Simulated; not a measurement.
# Charge state 0 of Ge_Si in SiC (P6_3mc)

One charge state (0) of a substitutional impurity in SiC (P6_3mc), run in a cell of 108 host atoms with 1 Si taken out and 1 Ge put in.

Method: plane-wave PAW DFT, r2SCAN and HSE06; relaxation and single points of a defect supercell.

## (1) Set-up

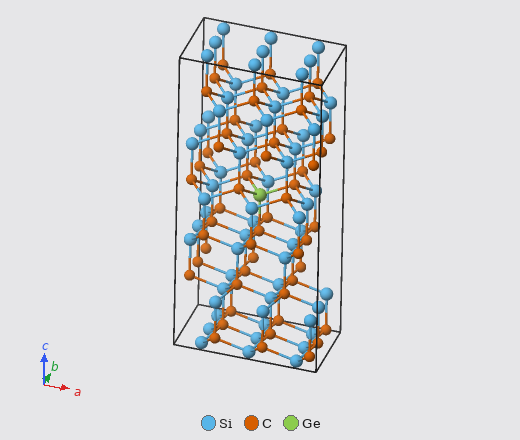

Start, viewed slightly off an axis; silicon blue, carbon orange, germanium green. Some periodic images of atoms are drawn too.

The cell holds 108 atoms: 53 Si, 54 C and 1 Ge. Cell: a = 9.236 Å, b = 9.236 Å, c = 15.108 Å, α = 90.0°, β = 90.0°, γ = 120.0°. It derives from SiC (space group P6_3mc). Nearest the centre at fractional (0.667, 0.667, 0.500): Ge101 at 0.00 Å, C71 at 1.89 Å, C107 at 1.89 Å, C59 at 1.89 Å, C104 at 1.89 Å, Si77 at 3.08 Å, Si53 at 3.08 Å, Si5 at 3.08 Å.

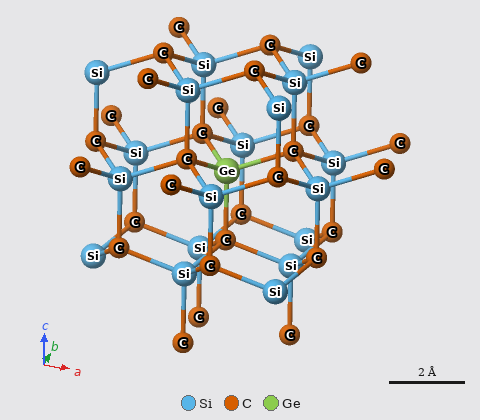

The atoms within 5 Å of the centre.

Screening for the image-charge correction: ε∞ = (7.09, 7.09, 7.35), ε0 = (10.43, 10.43, 10.95), computed on the host (DFPT, PBEsol, on the r2SCAN cell), and a cell off the functional's own equilibrium shifts the ionic part.

The cell's shortest repeat is 9.2 Å.

## (2) Relaxation, r2SCAN

Random displacements of about 0.05 Å break the site symmetry at the start, so that the relaxation can reach a distorted minimum if there is one. Forces are taken at one point at (¼, ¼, ¼).

The input, q0.relax/input.yaml:

```yaml
crystal:
  lattice:
    - [3.07866498, 0.0, 0.0]
    - [-1.53933249, 2.66620208, 0.0]
    - [0.0, 0.0, 15.1078644]
  atoms:
    - { symbol: Si, position: [0.333333, 0.666667, 0.832985] }
    - { symbol: Si, position: [0.666667, 0.333333, 0.332985] }
    - { symbol: Si, position: [0.666667, 0.333333, 0.666501] }
    - { symbol: Si, position: [0.333333, 0.666667, 0.166501] }
    - { symbol: Si, position: [0.0, 0.0, 0.499722] }
    - { symbol: Si, position: [0.0, 0.0, 0.999722] }
    - { symbol: C, position: [0.0, 0.0, 0.874367] }
    - { symbol: C, position: [0.0, 0.0, 0.374367] }
    - { symbol: C, position: [0.333333, 0.666667, 0.707997] }
    - { symbol: C, position: [0.666667, 0.333333, 0.207997] }
    - { symbol: C, position: [0.666667, 0.333333, 0.541528] }
    - { symbol: C, position: [0.333333, 0.666667, 0.041528] }
  supercell: [3, 3, 1]
  defects: [{ substitution: { at: 100, symbol: Ge } }]
basis:
  ecutwfc: 500
  xc_grid: 2
hamiltonian:
  xc: r2scan
  pseudopotentials: { kind: paw, paw: { folder: soft_1 } }
kpoints:
  mp_grid: { grid: [1, 1, 1], shift: [0.25, 0.25, 0.25] }
scf:
  occupations: { method: fixed }
  max_iter: 100
output:
  forces: true
  charged_corrections:
    epsilon: [7.09, 7.09, 7.35]
    static_epsilon: [10.43, 10.43, 10.95]
    defect_position: [0.666667, 0.666667, 0.499722]
relax:
  f_tol: 0.02
  max_steps: 60
  random_displacement: { amplitude: 0.05, seed: 9775 }
checkpoint:
  write: "../q0.relax.run"
  compress: false
  write_wavefunctions: true
  write_every: 100000
```

Started as:

```sh
$ dft run input.yaml --threads 8 --pin off --max-ram 18841MiB --backend cpu --events-out ev --progress --plain --runs-dir out
```

Numbers of over 12 decimals in the logs are rounded to 6 here.

The program printed:

```text
[... repeated set-up lines and file paths are left out, and long positions are rounded to six places ...]
Engine: dft, aarch64-unknown-linux-gnu
Pseudopotentials: kind: paw
Pseudopotential: Si, paw, valence charge 4, recommended cutoff 500 eV (meta_gga), soft_1/Si.paw
Pseudopotential: C, paw, valence charge 4, recommended cutoff 500 eV (meta_gga), soft_1/C.paw
Pseudopotential: Ge, paw, valence charge 14, recommended cutoff 500 eV (meta_gga), soft_1/Ge.paw
Functional definition: r2SCAN
  parameter k0 = 0.174
  parameter k1 = 0.065
  parameter a1 = 4.9479
  exchange = r2scan_x(k0 = k0, k1 = k1, a1 = a1)
  correlation = r2scan_c
Crystal: 108 atoms, lattice volume = 1116.095 Å³
Basis set: ecut = 500 eV, 28399 PW (Γ), exchange–correlation on 144×144×240 points (8 copies of the dense FFT grid, shifted against one another)
Bands: 329, of which v1, the nominal top of the filled ones, is band 221 counted from 1 (220 counted from 0)
Symmetry: 1 space group operations
k-points: 1
Non-local potential: Si, projectors of the file, l = 0: 2, l = 1: 2, l = 2: 1
Non-local potential: C, projectors of the file, l = 0: 2, l = 1: 2, l = 2: 1
Non-local potential: Ge, projectors of the file, l = 0: 2, l = 1: 2, l = 2: 3, l = 3: 1
PAW form: soft (Blöchl's): semilocal exchange-correlation on the pseudo side does not see the compensation charge
PAW frozen core: Si, regenerated for the run's functional (the file was generated under x = pbe(κ = 0.804, μ = 0.219515), c = pbe(β = 0.066725))
PAW frozen core: C, regenerated for the run's functional (the file was generated under x = pbe(κ = 0.804, μ = 0.219515), c = pbe(β = 0.066725))
PAW frozen core: Ge, regenerated for the run's functional (the file was generated under x = pbe(κ = 0.804, μ = 0.219515), c = pbe(β = 0.066725))
PAW one-centre angular grid: Si, 302 points (default); XC on 160 Gauss nodes
PAW one-centre angular grid: C, 302 points (default); XC on 219 of its mesh's 2255 points in the sphere
PAW one-centre angular grid: Ge, 590 points (default); XC on 160 Gauss nodes
Initial density: superposition of atomic densities (chi_scale 0.1, normalization cell, long waves kept (reshape's long-wave potential 0.04 eV rms))
Initial wavefunctions: pseudopotential atomic-orbital guess
Functional: x = r2scan, c = r2scan; τ floored in thin density (d = 2e-4 eV/Å³)
SCF iter   1: F=—  HF=-51853.404744 eV  |F-HF|=—  |Δ(HF+E_count)|=         —  Δρ=1.33e-1  dr2=2.41e2  dr2_τ=2.77e1  ethr=3.10e-3  ⟨swp⟩=5.0  Hψ=1124  notcnv=0  defer=104
preconditioner: auto → Resta (q_TF=auto, 2.338 Å⁻¹)  ε∞=3.8  [insulator: Δε(μ)=4.400 eV  Ē_g=14.075 eV  n_scr=244 (ndim 8)  ℏωp=23.4 eV  f_vac=0.000  ε∞_Penn≈3.8]
SCF iter   2: F=—  HF=-51792.961472 eV  |F-HF|=—  |Δ(HF+E_count)|=    6.04e1  Δρ=4.88e-2  dr2=2.48e1  dr2_τ=2.76e0  ethr=3.10e-3  ⟨swp⟩=3.0  Hψ=682  notcnv=0  defer=104
SCF iter   3: F=—  HF=-51794.593615 eV  |F-HF|=—  |Δ(HF+E_count)|=    1.63e0  Δρ=1.87e-2  dr2=2.57e0  dr2_τ=8.49e-2  ethr=3.10e-3  ⟨swp⟩=2.0  Hψ=430  notcnv=0  defer=104
SCF iter   4: F=—  HF=-51795.075732 eV  |F-HF|=—  |Δ(HF+E_count)|=   4.82e-1  Δρ=1.69e-3  dr2=2.16e-2  dr2_τ=2.48e-3  ethr=5.81e-4  ⟨swp⟩=3.0  Hψ=444  notcnv=0  defer=106
SCF iter   5: F=—  HF=-51795.079144 eV  |F-HF|=—  |Δ(HF+E_count)|=   3.41e-3  Δρ=4.58e-4  dr2=2.03e-3  dr2_τ=1.43e-4  ethr=4.88e-6  ⟨swp⟩=2.0  Hψ=449  notcnv=0  defer=106
SCF iter   6: F=—  HF=-51795.078348 eV  |F-HF|=—  |Δ(HF+E_count)|=   7.97e-4  Δρ=1.44e-4  dr2=2.27e-4  dr2_τ=9.35e-6  ethr=4.59e-7  ⟨swp⟩=2.0  Hψ=552  notcnv=0  defer=106
SCF iter   7: F=—  HF=-51795.078283 eV  |F-HF|=—  |Δ(HF+E_count)|=   6.47e-5  Δρ=4.47e-5  dr2=1.99e-5  dr2_τ=1.64e-6  ethr=5.13e-8  ⟨swp⟩=2.0  Hψ=446  notcnv=0  defer=106
SCF iter   8: F=-51795.078288 eV  HF=-51795.078288 eV  |F-HF|=3.67e-7  |Δ(HF+E_count)|=   4.93e-6  Δρ=1.28e-5  dr2=1.58e-6  dr2_τ=1.98e-7  ethr=2.26e-9  ⟨swp⟩=4.0  Hψ=937  notcnv=0
SCF 1 converged in 8 iterations: F = -51795.078288 eV  dr2 = 1.58e-6
  greatest PAW one-centre occupation: 0.998 electrons in one spin orbital (limit 2), on the Ge atom at site 100 (counted from 0), in its partial waves of l = 2
relax step   1: F+E_penalty+E_count = -51795.07828848 eV  Δ(F+E_penalty+E_count) = +0.000e0 eV  max|allowed force component| = 3.209e0 eV/Å  Δτ_max = 0.0000 Å  (8 SCF iters, dr2 threshold 1.00e-5 eV, accepted)
[... the SCF cycles and remarks between the steps are left out from here to the last step ...]
relax step   2: F+E_penalty+E_count = -51797.82811590 eV  Δ(F+E_penalty+E_count) = -2.750e0 eV  max|allowed force component| = 1.394e0 eV/Å  Δτ_max = 0.0838 Å  (6 SCF iters, dr2 threshold 1.00e-4 eV, accepted)
relax step   3: F+E_penalty+E_count = -51798.73852332 eV  Δ(F+E_penalty+E_count) = -9.104e-1 eV  max|allowed force component| = 6.774e-2 eV/Å  Δτ_max = 0.0451 Å  (5 SCF iters, dr2 threshold 1.00e-4 eV, accepted)
relax step   4: F+E_penalty+E_count = -51798.73619357 eV  Δ(F+E_penalty+E_count) = +2.330e-3 eV  max|allowed force component| = 1.845e-1 eV/Å  Δτ_max = 0.0198 Å  (6 SCF iters, rejected (line search))
relax step   5: F+E_penalty+E_count = -51798.74125576 eV  Δ(F+E_penalty+E_count) = -2.732e-3 eV  max|allowed force component| = 2.020e-2 eV/Å  Δτ_max = 0.0040 Å  (6 SCF iters, accepted)
SCF iter   1: F=—  HF=-51798.741761 eV  |F-HF|=—  |Δ(HF+E_count)|=         —  Δρ=5.48e-5  dr2=3.02e-5  dr2_τ=2.47e-5  ethr=8.43e-8  ⟨swp⟩=4.0  Hψ=620  notcnv=0  defer=106
SCF iter   2: F=—  HF=-51798.741307 eV  |F-HF|=—  |Δ(HF+E_count)|=   4.54e-4  Δρ=2.93e-5  dr2=8.10e-6  dr2_τ=6.73e-8  ethr=6.84e-9  ⟨swp⟩=2.0  Hψ=447  notcnv=0  defer=105
SCF iter   3: F=—  HF=-51798.741306 eV  |F-HF|=—  |Δ(HF+E_count)|=   1.29e-6  Δρ=4.66e-6  dr2=2.01e-7  dr2_τ=1.77e-8  ethr=1.83e-9  ⟨swp⟩=2.0  Hψ=446  notcnv=0  defer=105
SCF iter   4: F=-51798.741306 eV  HF=-51798.741306 eV  |F-HF|=1.24e-9  |Δ(HF+E_count)|=   4.76e-8  Δρ=1.34e-6  dr2=1.60e-8  dr2_τ=1.12e-9  ethr=2.26e-11  ⟨swp⟩=4.0  Hψ=937  notcnv=0
SCF 6 converged in 4 iterations: F = -51798.741306 eV  dr2 = 1.60e-8
relax step   6: F+E_penalty+E_count = -51798.74130612 eV  Δ(F+E_penalty+E_count) = -5.036e-5 eV  max|allowed force component| = 3.985e-3 eV/Å  Δτ_max = 0.0008 Å  (4 SCF iters, accepted)
NSCF: frozen V_eff on 1 k-points
the band table was solved once a step of the walk had ended and its energy, with any forces and stress, was formed, with the checks that follow a solve (1780 applications of the Hamiltonian). They found nothing against the state; [...]
iter 1 solved again at ethr=3.63e-12 eV; its pass at ethr=3.10e-3 eV (dr2=1.61e-8 eV) is discarded
SCF iter   1: F=—  HF=-51798.741306 eV  |F-HF|=—  |Δ(HF+E_count)|=         —  Δρ=1.34e-6  dr2=1.60e-8  dr2_τ=1.12e-9  ethr=3.63e-12  ⟨swp⟩=1.0  Hψ=915  notcnv=0
SCF iter   2: F=-51798.741306 eV  HF=-51798.741306 eV  |F-HF|=2.23e-9  |Δ(HF+E_count)|=   2.36e-9  Δρ=7.83e-7  dr2=5.40e-9  dr2_τ=1.29e-10  ethr=3.63e-12  ⟨swp⟩=3.0  Hψ=775  notcnv=0
SCF 7 converged in 2 iterations: F = -51798.741306 eV  dr2 = 5.40e-9
NSCF: frozen V_eff on 1 k-points
the band table was solved once a step of the walk had ended and its energy, with any forces and stress, was formed, with the checks that follow a solve (1056 applications of the Hamiltonian). They found nothing against the state; [...]
SCF converged after 2 iterations
Free energy (F): -51798.741306 eV
Harris-Foulkes:  -51798.741306 eV  (|F-HF|=2.23e-9)
Internal energy: -51798.741306 eV  (E = F + TS)
E sigma→0 (E₀):  -51798.741306 eV
Fermi energy:    9.186166 eV
--- Per-component energies (eV) ---
  E_band       = 1242.534301
  E_kinetic    = 7263.375920
  E_local      = -7980.496106  (includes V_loc(G=0)·N_el)
  E_nonlocal   = 2580.770152
  E_hartree    = 3137.406915
  E_xc         = -5492.221319
  E_vxc        = -6380.843329  (∫ρ·V_xc dr)
  E_paw        = -34986.159656  (= ΣΔE_a)
  E_vpaw       = -812.392686  (= ΣTr[D̂ρ^β])
  E_aug_tail   = 0.000777  (compensation charges beyond the density's cutoff)
  E_vtau       = 297.305665  (kinetic-family band-sum trace: ∫τ·v_τ [+ j·A + Jᵃ·Aᵃ] dr)
  E_ewald      = -16314.943485
  E_core_change = -6.474505  (= ΣΔE_core)
  E_smearing   = -0.000000  (= −TS)
  E_closure    = -0.000000  (closes the sum)
  Σ components = -51798.741306   (vs F -51798.741306, Δ=0.00e0)
--- Forces (eV/Å), atoms counted from 1 ---
  atom   1  Si     0.00064616    -0.00041648    -0.00014788
  atom   2  Si     0.00003045    -0.00092025    -0.00037622
  [... 2 atoms left out ...]
  atom   5  Si    -0.00007307     0.00248424    -0.00109804
  [... 23 atoms left out ...]
  atom  29  Si     0.00271743    -0.00018451    -0.00149369
  [... 23 atoms left out ...]
  atom  53  Si    -0.00109343     0.00107012    -0.00112072
  [... 5 atoms left out ...]
  atom  59  C      0.00114136     0.00024630    -0.00068353
  [... 5 atoms left out ...]
  atom  65  Si     0.00143047    -0.00001749    -0.00087662
  [... 5 atoms left out ...]
  atom  71  C     -0.00222565     0.00147047     0.00133065
  [... 5 atoms left out ...]
  atom  77  Si    -0.00035581    -0.00136167    -0.00139480
  [... 23 atoms left out ...]
  atom 101  Ge     0.00062900     0.00047385     0.00064128
  [... 2 atoms left out ...]
  atom 104  C      0.00216291    -0.00012527    -0.00261938
  [... 2 atoms left out ...]
  atom 107  C     -0.00394860    -0.00346211    -0.00310249
  [... 1 atom left out ...]
  max |Σ_I F_I| component: 7.42e-2 eV/Å
--- Band table (eV) ---
  k-point 0: bands = ["-14.9359", "-14.9326", "-14.9265", "-14.8583", [... 321 left out ...] "18.1412", "18.1735", "18.2007", "18.2217"]
--- Relaxed structure (6 steps of the walk, 5 accepted, 0 SCFs on fresh bases) ---
  F+E_penalty+E_count = -51798.74130612 eV   max|allowed force component| = 3.985e-3 eV/Å
  atoms:
    - { symbol: Si, position: [0.111620, 0.221404, 0.832790] }
    - { symbol: Si, position: [0.221886, 0.111127, 0.332701] }
    [... 2 atoms left out ...]
    - { symbol: Si, position: [0.000979, 0.001030, 0.499596] }
    [... 23 atoms left out ...]
    - { symbol: Si, position: [0.001151, 0.667240, 0.499624] }
    [... 23 atoms left out ...]
    - { symbol: Si, position: [0.332068, 0.332113, 0.499592] }
    [... 5 atoms left out ...]
    - { symbol: C, position: [0.551200, 0.436457, 0.542906] }
    [... 5 atoms left out ...]
    - { symbol: Si, position: [0.332220, 0.667060, 0.499653] }
    [... 5 atoms left out ...]
    - { symbol: C, position: [0.551861, 0.781257, 0.542956] }
    [... 5 atoms left out ...]
    - { symbol: Si, position: [0.666038, 0.000875, 0.499656] }
    [... 23 atoms left out ...]
    - { symbol: Ge, position: [0.666605, 0.666533, 0.499571] }
    [... 2 atoms left out ...]
    - { symbol: C, position: [0.666101, 0.666885, 0.369882] }
    [... 2 atoms left out ...]
    - { symbol: C, position: [0.896706, 0.781951, 0.542930] }
    [... 1 atom left out ...]
```

Elapsed: 89 s, on 8 threads of Arm Neoverse V2, shared host; peak memory 3.2 GiB; 11 min of CPU time.

The steps of the relaxation:

| step | energy less that of the first step (eV) | largest force component (eV/Å) |
| --- | --- | --- |
| 1 | 0.0000 | 3.2091 |
| 2 | -2.7498 | 1.3940 |
| 3 | -3.6602 | 0.0677 |
| 4 | -3.6579 | 0.1845 |
| 5 | -3.6630 | 0.0202 |
| 6 | -3.6630 | 0.0040 |

Relaxation step 4 was tried and not accepted.

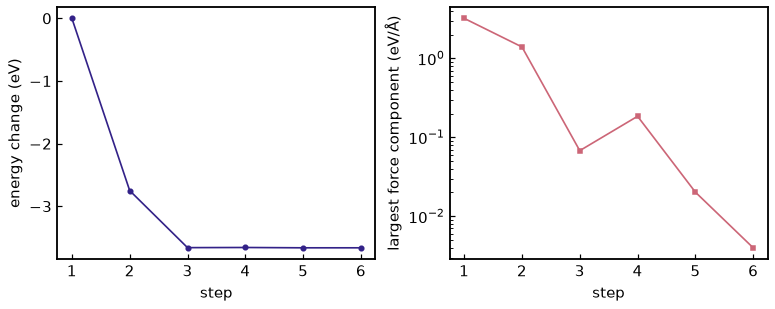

Energy and largest force along the relaxation.

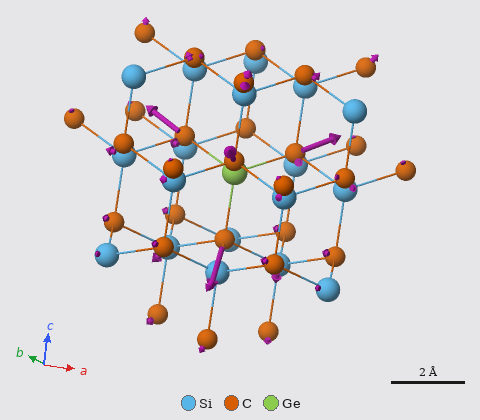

Displacements in the relaxation from the typed sites near the centre, exaggerated, the mean shift taken out; the longest in the cell stands for 0.07 Å.

The atoms that moved most (Å, from the sites as typed, ahead of the random displacement, the mean shift of all atoms taken out):

| atom | dx | dy | dz | length |
| --- | --- | --- | --- | --- |
| C107 | 0.050 | 0.036 | 0.023 | 0.066 |
| C104 | -0.009 | 0.005 | -0.066 | 0.066 |
| C71 | -0.053 | 0.031 | 0.024 | 0.066 |
| C59 | -0.006 | -0.061 | 0.023 | 0.065 |
| Si62 | -0.012 | 0.007 | -0.016 | 0.021 |
| Si50 | -0.006 | -0.003 | -0.016 | 0.018 |
| Si98 | 0.000 | 0.007 | -0.016 | 0.017 |
| Si77 | -0.012 | 0.010 | 0.001 | 0.016 |

The largest force component ends at 0.0040 eV/Å, within the tolerance of 0.02 eV/Å. The energy fell by 3.66 eV, counted from the randomly displaced start.

Neighbours of Ge101 at the end:

| atom | distance (Å) |
| --- | --- |
| C71 | 1.949 |
| C59 | 1.953 |
| C107 | 1.954 |
| C104 | 1.959 |
| Si29 | 3.087 |
| Si89 | 3.087 |
| Si5 | 3.089 |
| Si53 | 3.089 |
| Si77 | 3.091 |
| Si65 | 3.091 |
| Si63 | 3.095 |
| Si98 | 3.099 |
| Si99 | 3.099 |
| Si50 | 3.099 |
| Si51 | 3.100 |
| Si62 | 3.102 |

(Part 1 of 2 ends here.)

[Logs are printed without paths, hosts, clocks, repeated set-up lines and the standing remarks that a program may print on its own settings, such as how far it seeks lower states.]

[Hosts, paths, dates, database ids (printed as entryN), source tags and the programs' standing remarks are cut or masked in the printed files.]

[A defect's name tells the site on which it was built; relaxed atoms can leave that site.]

[For some hosts the program warned that the k-mesh of the response run may be too coarse for force constants and the static dielectric constant; such warnings are not shown here.]
